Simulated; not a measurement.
# Spin-resolved bands of monolayer CoS

A single sheet of CoS, cut from the crystal (space group P4/nmm), with relaxed atoms (a = 3.623 Å in the plane). The run ends with a net moment of 1.0 μB a cell. Calculated with the PBEsol functional (a plane-wave cutoff of 420 eV and 10 × 10 × 1 k-points). Zero is the Fermi level.

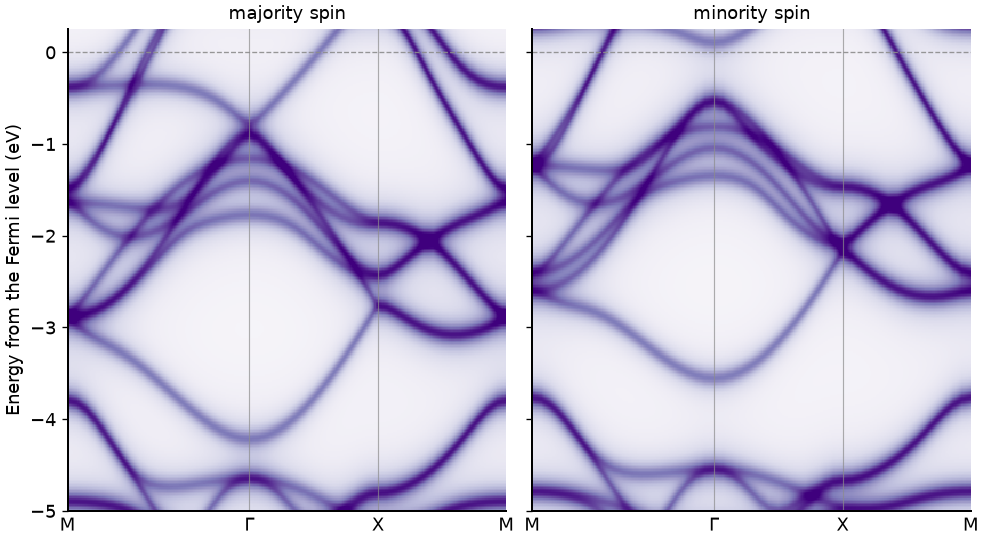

Both spins have states at or near the Fermi level along this path. At Γ, 9 majority and 8 minority levels are filled in the window shown. The state was reached from one start with parallel moments; other magnetic orders weren't compared here. Without a Hubbard U or exact exchange the splitting between the spins often comes out too small in compounds of this kind. For this picture levels are drawn 160 meV wide (full width at half height), and joined by number between the computed points, so a crossing can look like a narrow gap; dark means much weight. Whether CoS takes this crystal structure at room conditions isn't tested here. Spin–orbit coupling is left out.

Run time: 29 s on 2 threads of Arm Neoverse V1, shared host (SCF, states at listed k-points, fields at the nuclei and DOS, PBEsol, spin-polarised, CoS, 4 atoms, k-mesh 10×10×1, cutoff 420 eV).
